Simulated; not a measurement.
# Magnons of Cr₂CdSe₄

Cr₂CdSe₄ (space group Fd3̄m, No. 227), with a = 10.740 Å. Magnons computed with PBE with a Hubbard term (U − J = 3.5 eV on Cr, a chosen value on which the result depends), from exchange couplings between the atomic moments.

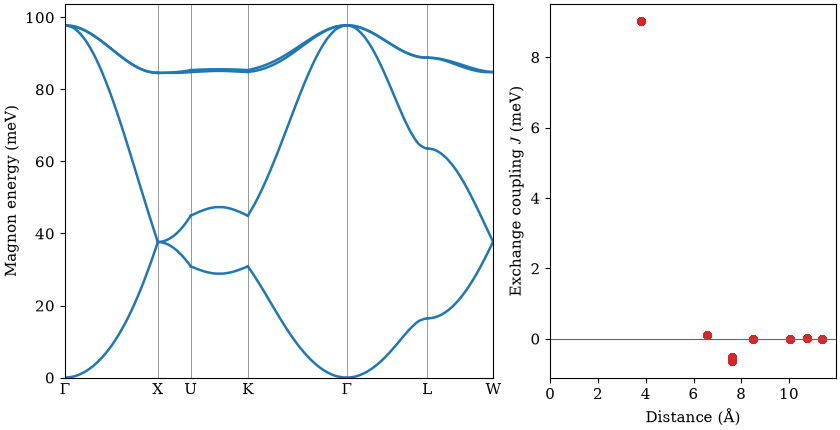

The order computed is ferromagnetic, with moments of 3.14 μB on Cr. Of the magnetic orders that were compared for this material it has the lowest energy; the real crystal may still order differently. Four branches, one for each magnetic atom of the cell, reach up to 97.8 meV, at Γ. From Γ towards X the lowest branch starts as the square of the wavevector, as it should in a ferromagnet; the stiffness in that direction is about 100 meV Å². The right-hand panel shows the strongest couplings. The largest, 9.0 meV between Cr atoms 3.80 Å apart, favours parallel moments. Energies are minus the sum of J e·e′ over all pairs, each counted twice, with unit vectors e. Spin–orbit coupling, which would open a small gap at Γ, is left out.

Cost of the run (SCF, exchange couplings and bands, from a saved state, PBE+U, spin-polarised, Cr2CdSe4, 14 atoms, k-mesh 6×6×6, cutoff 420 eV): 31 min of wall time on 8 threads of Arm Neoverse V2, shared host. The earlier runs whose files it reads are not counted.
